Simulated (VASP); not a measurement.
# PbAu2: structure and properties in VASP

Aim: relax PbAu2 with PBEsol, compute its properties on that cell and hold them against experiment. The steps: full relaxation (PBEsol), density, ELF and potential (PBEsol), band structure (PBEsol), density of states (PBEsol), volume scan with PBEsol, fit for PBEsol and zone-centre phonons (PBEsol). Left out of this account: 1 further run (relaxation: a spoilt try). The start is a cell from a database of measured crystal structures.

Main program and level: VASP 6.6.1; PBEsol; plane waves and PAW (Pb_d, Au).

Experimental background.

For Au2Pb, cubic Laves phase (literature value for cubic Au2Pb, 300 K), “Superconducting density of states and bandstructure at the surface of the candidate topological superconductor Au2Pb” (2022, arxiv:2205.07094) quotes earlier work: lattice constant a (a of the room temperature cubic phase) 7.9141 ± 0.0002 Å [literature value quoted from an earlier work; room-temperature cell, not the …].

This is a report of a sequence of runs, with most program output left out.

The database entry behind the starting cell is an old determination (1934), so it need not match the best structure at ambient conditions.

## Step 1: The structure

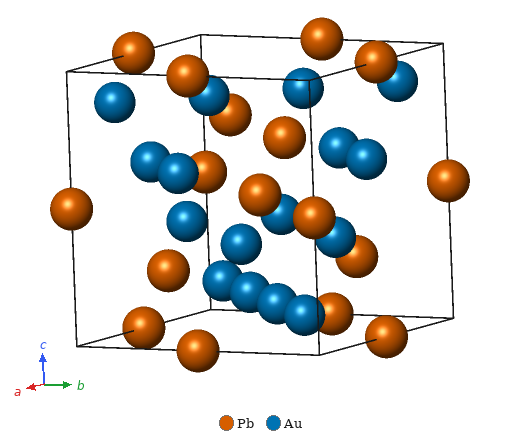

Start, viewed slightly off an axis; lead orange, gold blue. This picture shows the conventional cell, with its axes. Some periodic images of atoms are drawn too.

Coordinates:

```xyz
6
Lattice="0.0000 3.9635 3.9635 3.9635 0.0000 3.9635 3.9635 3.9635 0.0000" Properties=species:S:1:pos:R:3 pbc="T T T"
Pb    0.0000    0.0000    0.0000
Pb    1.9817    1.9817    1.9817
Au    4.9544    4.9544    4.9544
Au    4.9544    2.9726    2.9726
Au    2.9726    2.9726    4.9544
Au    2.9726    4.9544    2.9726
```

## Step 2: Full relaxation (PBEsol)

Properties are meant for the cell that this level of theory prefers, so cell and atoms are relaxed first (ISIF = 3) until forces and stress are small; EDIFFG sets the threshold. PBEsol restores the gradient expansion of exchange and is tuned for the cells of solids.

INCAR

```
SYSTEM = PbAu2
PREC = Accurate
ENCUT = 400
EDIFF = 1E-06
NELM = 100
ISMEAR = 1
SIGMA = 0.2
LREAL = .FALSE.
ALGO = Normal
GGA = PS
NBANDS = 44
LASPH = .TRUE.
LORBIT = 11
LWAVE = .FALSE.
LCHARG = .FALSE.
KPAR = 4
IBRION = 2
NSW = 60
ISIF = 3
EDIFFG = -0.01
```

POSCAR

```
PbAu2
1.0
    0.0000000000      3.9635000000      3.9635000000
    3.9635000000      0.0000000000      3.9635000000
    3.9635000000      3.9635000000      0.0000000000
Pb Au
2 4
Direct
    0.0000000000      0.0000000000      0.0000000000
    0.2500000000      0.2500000000      0.2500000000
    0.6250000000      0.6250000000      0.6250000000
    0.1250000000      0.6250000000      0.6250000000
    0.6250000000      0.6250000000      0.1250000000
    0.6250000000      0.1250000000      0.6250000000
```

KPOINTS

```
Automatic mesh
0
Gamma
4 4 4
0 0 0
```

The projector-augmented-wave data sets are Pb_d and Au (PBE family, release 64).

The run is started by

```sh
$ mpirun -np 4 vasp_std
```

It took 34 s on 4 MPI ranks of Intel Xeon Platinum 8259CL at 2.50GHz (Skylake/Cascade Lake), shared host; peak memory 0.98 GiB; 2.1 min of CPU time.

This mesh shows a gap, but another run on the same cell finds none, so it misses the points where the bands meet. The PAW data sets were made with PBE, which is usual practice but a small mismatch for other functionals. The run keeps the 48 symmetry operations of its start, so it cannot find a distortion of lower symmetry.

The steps of the relaxation:

```csv
step,energy less that of the first step (eV),largest force (eV/Å),pressure (GPa),volume (Å³)
1,0.0000,0.0000,0.92,124.53
2,0.0004,0.0000,-0.94,126.69
3,-0.0030,0.0000,0.00,125.57
```

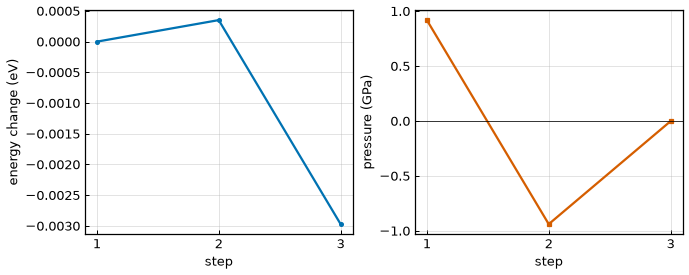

Energy and pressure along the relaxation.

```csv
"conventional cell, symmetrised",before,after,change
a (Å),7.927,7.949,+0.3 %
b (Å),7.927,7.949,+0.3 %
c (Å),7.927,7.949,+0.3 %
volume (Å³/atom),20.75,20.93,+0.8 %
```

Final coordinates:

```
Pb Au
1.0
     0.00000    3.97451    3.97451
     3.97451    0.00000    3.97451
     3.97451    3.97451    0.00000
Pb Au
2 4
Cartesian
  0.0000 0.0000 0.0000
  1.9873 1.9873 1.9873
  4.9681 4.9681 4.9681
  4.9681 2.9809 2.9809
  2.9809 2.9809 4.9681
  2.9809 4.9681 2.9809
```

Numbers from this step:

- electrons: 72
- bands: 44
- irreducible k-points: 8
- symmetry operations: 48
- free energy (TOTEN): -23.95 eV
- energy at zero smearing: -23.95 eV
- Fermi energy: 8.293 eV
- pressure: -0.001274 GPa
- SCF cycles over all ionic steps: 27

It ends with forces that vanish by symmetry and a pressure of 0.00 GPa. The volume lies +0.8 % from that of the database's start.

## Step 3: Density, ELF and potential (PBEsol)

The relaxed cell gets a fresh self-consistent run, on a basis set for its own volume, to fix the density and to check the remaining stress.

Changes to INCAR since step 2:

```diff
@@ -14,7 +14,5 @@
 LWAVE = .FALSE.
-LCHARG = .FALSE.
-KPAR = 4
-IBRION = 2
-NSW = 60
-ISIF = 3
-EDIFFG = -0.01
+LCHARG = .TRUE.
+ISIF = 2
+LELF = .TRUE.
+LVHAR = .TRUE.
```

Changes to POSCAR since step 2:

```diff
@@ -2,5 +2,5 @@
 1.0
-    0.0000000000      3.9635000000      3.9635000000
-    3.9635000000      0.0000000000      3.9635000000
-    3.9635000000      3.9635000000      0.0000000000
+    0.0000000000      3.9745126902      3.9745126902
+    3.9745126902      0.0000000000      3.9745126902
+    3.9745126902      3.9745126902      0.0000000000
 Pb Au
```

KPOINTS is that of step 2.

The run is started by

```sh
$ mpirun -np 4 vasp_std
```

The job ended after 14 s (4 MPI ranks; peak memory 0.57 GiB; 50 s of CPU time).

Numbers from this step:

| Quantity | Value |
| --- | --- |
| SCF cycles | 12 |
| pressure | 0.005709 GPa |

Valence electrons inside each PAW sphere by angular momentum. Sphere charges, by row:

```csv
atom,s (e),p (e),d (e),tot (e)
Pb1,1.41,0.662,9.825,11.9
Pb2,1.41,0.662,9.825,11.9
Au3,0.589,0.338,8.735,9.662
Au4,0.589,0.338,8.735,9.662
Au5,0.589,0.338,8.735,9.662
Au6,0.589,0.338,8.735,9.662
```

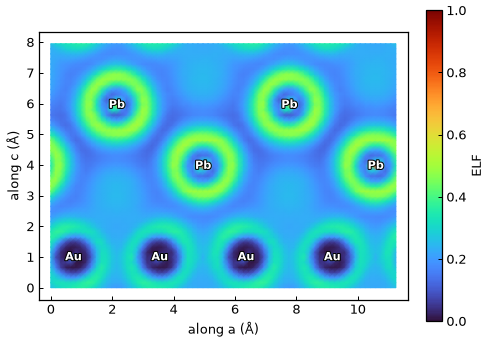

ELF in the ac plane of a cell with a along [110], b along [-110] and c along [001] of the cube at fractional y = 0.000, with atoms of Pb and Au within 0.2 Å of it. It is the smooth field of the valence electrons, not physical close to the nuclei. The map starts off the cell's origin, so that atoms lie inside it.

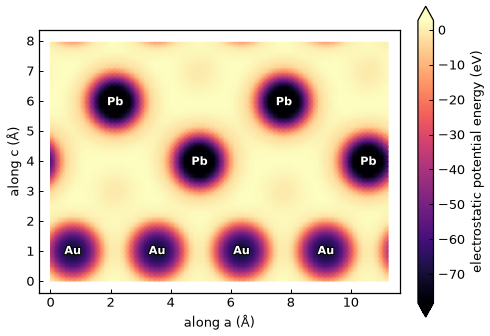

Electrostatic potential energy in the ac plane of a cell with a along [110], b along [-110] and c along [001] of the cube at fractional y = 0.000, with atoms of Pb and Au within 0.2 Å of it. With pseudopotentials it is smooth inside the atoms' cores, unlike the true potential. The map starts off the cell's origin, so that atoms lie inside it.

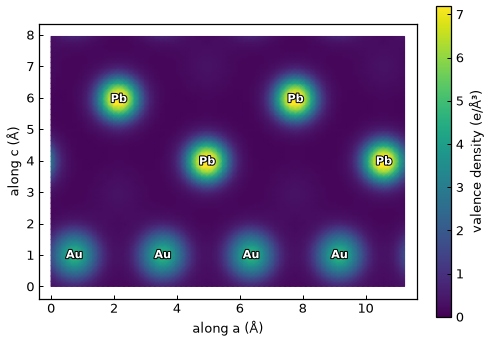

Valence density in the ac plane of a cell with a along [110], b along [-110] and c along [001] of the cube at fractional y = 0.000, with atoms of Pb and Au within 0.2 Å of it. It is the smooth field of the valence electrons, not physical close to the nuclei. The map starts off the cell's origin, so that atoms lie inside it.

In this run the pressure is 0.01 GPa, small enough to go on.

## Step 4: Band structure (PBEsol)

The mesh alone shows little of the dispersion and can miss band extrema, so KPOINTS_OPT adds a path through the symmetry points after the self-consistent cycle.

INCAR

```
SYSTEM = PbAu2
PREC = Accurate
ENCUT = 400
EDIFF = 1E-06
NELM = 100
ISMEAR = 1
SIGMA = 0.2
LREAL = .FALSE.
ALGO = Normal
GGA = PS
NBANDS = 54
LASPH = .TRUE.
LORBIT = 11
LWAVE = .FALSE.
LCHARG = .FALSE.
KPAR = 4
```

POSCAR is that of step 3.

KPOINTS is that of step 3.

KPOINTS_OPT

```
Line mode
16
Line-mode
Reciprocal
  0.00000000   0.00000000   0.00000000 GAMMA
  0.50000000   0.00000000   0.50000000 X

  0.50000000   0.00000000   0.50000000 X
  0.50000000   0.25000000   0.75000000 W

  0.50000000   0.25000000   0.75000000 W
  0.37500000   0.37500000   0.75000000 K

  0.37500000   0.37500000   0.75000000 K
  0.00000000   0.00000000   0.00000000 GAMMA

  0.00000000   0.00000000   0.00000000 GAMMA
  0.50000000   0.50000000   0.50000000 L

  0.50000000   0.50000000   0.50000000 L
  0.62500000   0.25000000   0.62500000 U

  0.62500000   0.25000000   0.62500000 U
  0.50000000   0.25000000   0.75000000 W

  0.50000000   0.25000000   0.75000000 W
  0.50000000   0.50000000   0.50000000 L

  0.50000000   0.50000000   0.50000000 L
  0.37500000   0.37500000   0.75000000 K

  0.62500000   0.25000000   0.62500000 U
  0.50000000   0.00000000   0.50000000 X
```

The run is started by

```sh
$ mpirun -np 4 vasp_std
```

Elapsed: 2.4 min, on 4 MPI ranks; peak memory 1.1 GiB; 8.8 min of CPU time.

The k-mesh is coarse for a metal. Spin-orbit coupling is off here; with elements this heavy it splits and shifts levels by tenths of an eV or more.

Numbers from this step:

```
SCF cycles : 13
bands      : 54
pressure   : 0.006609 GPa
metallic   : yes
```

The electronic bands at the labelled points (eV, zero at the Fermi level; # counts the bands kept):

```csv
point,#23,#24,#25,#26,#27,#28,#29,#30
Γ,-1.36,-0.88,-0.88,-0.88,0.47,1.47,1.47,1.47
X,-2.84,-2.84,-0.77,-0.77,2.89,2.89,4.20,4.20
W,-2.44,-2.44,-0.12,-0.12,0.74,0.74,4.55,4.55
K,-2.62,-2.53,-0.74,-0.15,1.50,1.77,3.42,3.71
Γ,-1.36,-0.88,-0.88,-0.88,0.47,1.47,1.47,1.47
L,-1.96,-1.36,-0.89,-0.89,1.44,1.44,1.81,3.89
U,-2.62,-2.53,-0.74,-0.15,1.50,1.77,3.42,3.71
W,-2.44,-2.44,-0.12,-0.12,0.74,0.74,4.55,4.55
L,-1.96,-1.36,-0.89,-0.89,1.44,1.44,1.81,3.89
K,-2.62,-2.53,-0.74,-0.15,1.50,1.77,3.42,3.71
jump to U,-2.62,-2.53,-0.74,-0.15,1.50,1.77,3.42,3.71
X,-2.84,-2.84,-0.77,-0.77,2.89,2.89,4.20,4.20
```

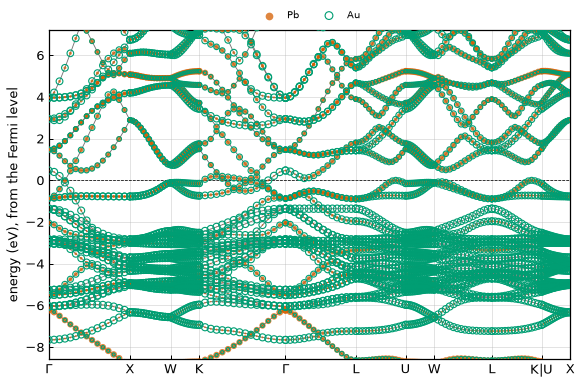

Electronic bands along the path; dots are coloured as in the legend, and their area grows with the weight.

There is no gap at this level.

## Step 5: Density of states (PBEsol)

A density of states needs more k-points than a total energy; ISMEAR = -5 takes tetrahedra, and LORBIT projects the states on the PAW spheres. The mesh is finer than in the run before.

Changes to INCAR since step 4:

```diff
@@ -5,3 +5,3 @@
 NELM = 100
-ISMEAR = 1
+ISMEAR = -5
 SIGMA = 0.2
@@ -16 +16,2 @@
 KPAR = 4
+NEDOS = 2001
```

POSCAR is that of step 4.

KPOINTS

```
Automatic mesh
0
Gamma
6 6 6
0 0 0
```

The run is started by

```sh
$ mpirun -np 4 vasp_std
```

Wall time 27 s (4 MPI ranks); peak memory 1 GiB.

With tetrahedra the forces and stress of a metal are not exact derivatives of the energy.

Numbers from this step:

| Quantity | Value |
| --- | --- |
| SCF cycles | 12 |
| irreducible k-points | 16 |
| free energy (TOTEN) | -24.04 eV |
| Fermi energy | 8.344 eV |
| pressure | 0.06465 GPa |
| DOS at the Fermi level | 0.2157 states/eV/cell |

The density of states has structure finer than the step of the table below, so its rows give means over 1 eV, whole bins alone (the curve runs from -12.0 to 3.91 eV). Peaks (eV: height): total -5.2: 19.4, -3.4: 14.8, -3.0: 27.0, -2.8: 17.9; Au d -5.2: 14.3, -3.4: 12.3, -3.0: 23.7, -2.8: 15.5; Pb p -5.1: 0.579, -0.7: 1.61, 0.7: 0.408, 3.4: 0.828; Au p -5.2: 0.328, -4.5: 0.396, -0.7: 0.818, 0.7: 0.310; Au s -7.2: 1.42, -6.0: 1.13, -3.1: 0.554, 3.4: 0.763.

States under -12.0 eV and over 3.9 eV are left out. Density of states against energy, zero at the Fermi level; means over each step; values in states/eV/cell:

```csv
energy (eV),total,Au d,Pb p,Au p,Au s,Pb s
-11,0.180,2.4e-4,7.0e-4,0.00131,0.0271,0.0750
-10,1.19,0.0122,0.00985,0.0239,0.105,0.561
-9,1.29,0.0665,0.0176,0.0284,0.0544,0.653
-8,1.32,0.208,0.0217,0.0181,0.0704,0.587
-7,2.00,0.740,0.0288,0.0604,0.467,0.173
-6,4.25,2.81,0.0664,0.0845,0.426,0.0115
-5,10.5,7.64,0.318,0.216,0.280,0.0445
-4,10.1,7.78,0.153,0.242,0.229,0.181
-3,13.5,11.5,0.0670,0.169,0.286,0.294
-2,3.33,2.50,0.0329,0.154,0.185,0.0670
-1,3.14,1.30,0.448,0.249,0.122,0.0858
0,1.76,0.468,0.269,0.178,0.152,0.104
1,1.72,0.282,0.305,0.221,0.147,0.0961
2,2.01,0.387,0.353,0.226,0.207,0.0447
3,2.68,0.440,0.494,0.229,0.432,0.0275
```

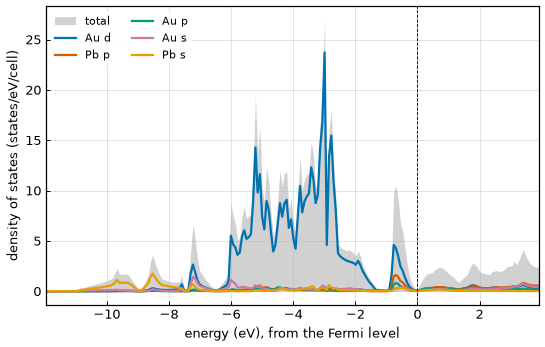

Density of states, plotted against energy.

The finer mesh and the other smearing move the Fermi level by +0.05 eV from the 4×4×4 run, one measure of the sampling error in the zero of the bands above. Of the states within 0.3 eV of the Fermi level, the largest shares in the PAW spheres are Au d 23 %, Pb p 15 % and Au p 12 %. The rest lies in smaller channels or between the spheres.

## Step 6: Volume scan with PBEsol, volume scale 0.94

An equation of state needs energies on both sides of the minimum, all on one mesh and cutoff.

INCAR

```
SYSTEM = PbAu2
PREC = Accurate
ENCUT = 400
EDIFF = 1E-06
NELM = 100
ISMEAR = 1
SIGMA = 0.2
LREAL = .FALSE.
ALGO = Normal
GGA = PS
NBANDS = 44
LASPH = .TRUE.
LORBIT = 11
LWAVE = .FALSE.
LCHARG = .FALSE.
KPAR = 4
ISIF = 2
```

Changes to POSCAR since step 5:

```diff
@@ -2,5 +2,5 @@
 1.0
-    0.0000000000      3.9745126902      3.9745126902
-    3.9745126902      0.0000000000      3.9745126902
-    3.9745126902      3.9745126902      0.0000000000
+    0.0000000000      3.8933774202      3.8933774202
+    3.8933774202      0.0000000000      3.8933774202
+    3.8933774202      3.8933774202      0.0000000000
 Pb Au
```

KPOINTS

```
Automatic mesh
0
Gamma
4 4 4
0 0 0
```

The run is started by

```sh
$ mpirun -np 4 vasp_std
```

Elapsed: 12 s, on 4 MPI ranks; peak memory 0.82 GiB; 42 s of CPU time.

The gap is read on the k-mesh alone, so it is an upper bound where the band edges lie off the mesh. The gap is under twice the smearing width, so the edge states are partly filled and the run can't tell a small gap from a semimetal. The scan keeps the cell's shape and the fractional positions fixed. Methfessel-Paxton smearing is not meant for a cell with a gap.

Numbers from this step:

| Quantity | Value |
| --- | --- |
| bands | 44 |
| irreducible k-points | 8 |
| free energy (TOTEN) | -23.77 eV |
| energy at zero smearing | -23.77 eV |
| Fermi energy | 9.315 eV |
| pressure | 8.029 GPa |
| metallic | no |
| valence top at k | -0.25, 0.5, 0.25 |
| conduction bottom at k | -0.25, 0.25, 0 |
| least direct gap at k | -0.25, 0.25, 0 |
| gap on the k-mesh | 0.2945 eV |
| least direct gap on the k-mesh | 0.5103 eV |

The pressure here is 8.03 GPa.

## Step 7: Volume scan with PBEsol, volume scale 0.96

INCAR is that of step 6.

Changes to POSCAR since step 6:

```diff
@@ -2,5 +2,5 @@
 1.0
-    0.0000000000      3.8933774202      3.8933774202
-    3.8933774202      0.0000000000      3.8933774202
-    3.8933774202      3.8933774202      0.0000000000
+    0.0000000000      3.9207964745      3.9207964745
+    3.9207964745      0.0000000000      3.9207964745
+    3.9207964745      3.9207964745      0.0000000000
 Pb Au
```

KPOINTS is that of step 6.

The run is started by

```sh
$ mpirun -np 4 vasp_std
```

The job ended after 11 s (4 MPI ranks; peak memory 0.82 GiB).

Numbers from this step:

| Item | Value |
| --- | --- |
| free energy (TOTEN) | -23.87 eV |
| energy at zero smearing | -23.88 eV |
| Fermi energy | 8.950 eV |
| pressure | 4.968 GPa |
| gap on the k-mesh | 0.2887 eV |
| least direct gap on the k-mesh | 0.4469 eV |

The pressure falls from 8.03 to 4.97 GPa.

The run ends at a pressure of 4.97 GPa.

## Step 8: Volume scan with PBEsol, volume scale 0.98

INCAR is that of step 7.

Changes to POSCAR since step 7:

```diff
@@ -2,5 +2,5 @@
 1.0
-    0.0000000000      3.9207964745      3.9207964745
-    3.9207964745      0.0000000000      3.9207964745
-    3.9207964745      3.9207964745      0.0000000000
+    0.0000000000      3.9478373046      3.9478373046
+    3.9478373046      0.0000000000      3.9478373046
+    3.9478373046      3.9478373046      0.0000000000
 Pb Au
```

KPOINTS is that of step 7.

The run is started by

```sh
$ mpirun -np 4 vasp_std
```

It took 11 s on 4 MPI ranks; peak memory 0.82 GiB.

The pressure falls from 4.97 to 2.31 GPa.

The run ends at a pressure of 2.31 GPa.

## Step 9: Volume scan with PBEsol, volume scale 1

INCAR is that of step 8.

Changes to POSCAR since step 8:

```diff
@@ -2,5 +2,5 @@
 1.0
-    0.0000000000      3.9478373046      3.9478373046
-    3.9478373046      0.0000000000      3.9478373046
-    3.9478373046      3.9478373046      0.0000000000
+    0.0000000000      3.9745126902      3.9745126902
+    3.9745126902      0.0000000000      3.9745126902
+    3.9745126902      3.9745126902      0.0000000000
 Pb Au
```

KPOINTS is that of step 8.

The run is started by

```sh
$ mpirun -np 4 vasp_std
```

Run time: 14 s. Hardware: 4 MPI ranks; peak memory 0.94 GiB; 52 s of CPU time.

The pressure falls from 2.31 to 0.01 GPa.

The run ends at a pressure of 0.01 GPa.

## Step 10: Volume scan with PBEsol, volume scale 1.02

INCAR is that of step 9.

Changes to POSCAR since step 9:

```diff
@@ -2,5 +2,5 @@
 1.0
-    0.0000000000      3.9745126902      3.9745126902
-    3.9745126902      0.0000000000      3.9745126902
-    3.9745126902      3.9745126902      0.0000000000
+    0.0000000000      4.0008347334      4.0008347334
+    4.0008347334      0.0000000000      4.0008347334
+    4.0008347334      4.0008347334      0.0000000000
 Pb Au
```

KPOINTS is that of step 9.

The run is started by

```sh
$ mpirun -np 4 vasp_std
```

Wall time 15 s (4 MPI ranks); peak memory 0.93 GiB.

The pressure falls from 0.01 to -1.98 GPa.

The run ends at a pressure of -1.98 GPa.

## Step 11: Volume scan with PBEsol, volume scale 1.04

INCAR is that of step 10.

Changes to POSCAR since step 10:

```diff
@@ -2,5 +2,5 @@
 1.0
-    0.0000000000      4.0008347334      4.0008347334
-    4.0008347334      0.0000000000      4.0008347334
-    4.0008347334      4.0008347334      0.0000000000
+    0.0000000000      4.0268149077      4.0268149077
+    4.0268149077      0.0000000000      4.0268149077
+    4.0268149077      4.0268149077      0.0000000000
 Pb Au
```

KPOINTS is that of step 10.

The run is started by

```sh
$ mpirun -np 4 vasp_std
```

Run time: 14 s. Hardware: 4 MPI ranks; peak memory 0.96 GiB.

The pressure falls from -1.98 to -3.71 GPa.

The run ends at a pressure of -3.71 GPa.

## Step 12: Volume scan with PBEsol, volume scale 1.06

A prediction first. A parabola through the 6 pressures of evenly scaled cells so far, P = 0.00 -107.9 t +351 t² GPa with t = ln(V/V₁) and V₁ the volume at scale 1, gives -5.10 GPa at t = +0.0583.

INCAR is that of step 11.

Changes to POSCAR since step 11:

```diff
@@ -2,5 +2,5 @@
 1.0
-    0.0000000000      4.0268149077      4.0268149077
-    4.0268149077      0.0000000000      4.0268149077
-    4.0268149077      4.0268149077      0.0000000000
+    0.0000000000      4.0524641018      4.0524641018
+    4.0524641018      0.0000000000      4.0524641018
+    4.0524641018      4.0524641018      0.0000000000
 Pb Au
```

KPOINTS is that of step 11.

The run is started by

```sh
$ mpirun -np 4 vasp_std
```

Wall time 15 s (4 MPI ranks); peak memory 0.96 GiB.

The pressure falls from -3.71 to -5.21 GPa. The parabola predicted -5.10 GPa, +0.11 GPa off.

## Step 13: Side by side

Times are for 4 MPI ranks of Intel Xeon Platinum 8259CL at 2.50GHz (Skylake/Cascade Lake), shared host. Results by setting:

```csv
no.,volume scale,energy above the lowest point (meV/atom),pressure (GPa),time,memory (GiB)
1,0.94,30.04,8.029,12 s,0.82
2,0.96,12.77,4.968,11 s,0.82
3,0.98,3.06,2.306,11 s,0.82
4,1,0,0.005709,14 s,0.94
5,1.02,2.53,-1.978,15 s,0.93
6,1.04,9.99,-3.711,14 s,0.96
7,1.06,21.6,-5.208,15 s,0.96
```

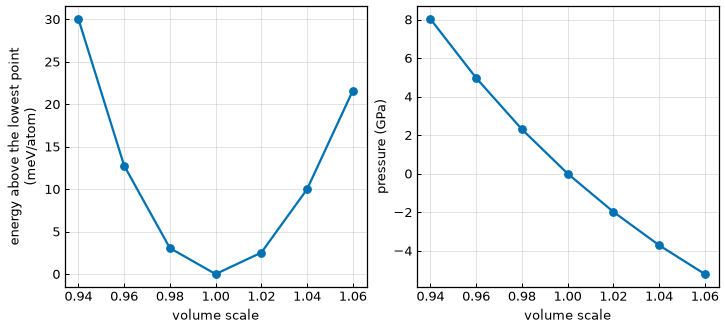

The series as plots.

[end of part 1 of 2]

[Lines on the potential files, build, host, timing and source positions are cut from VASP's logs without a mark.]

[Logs are printed without paths, hosts, clocks, repeated set-up lines and the standing remarks that a program may print on its own settings, such as how far it seeks lower states.]

[Hosts, paths, dates, database ids (printed as entryN), source tags and the programs' standing remarks are cut or masked in the printed files.]

[A measured line is paired with the nearest computed mode of its activity, which favours agreement.]

[In band tables of VASP the shares of atoms and orbitals are scaled to a sum of 1 inside the atoms' spheres.]
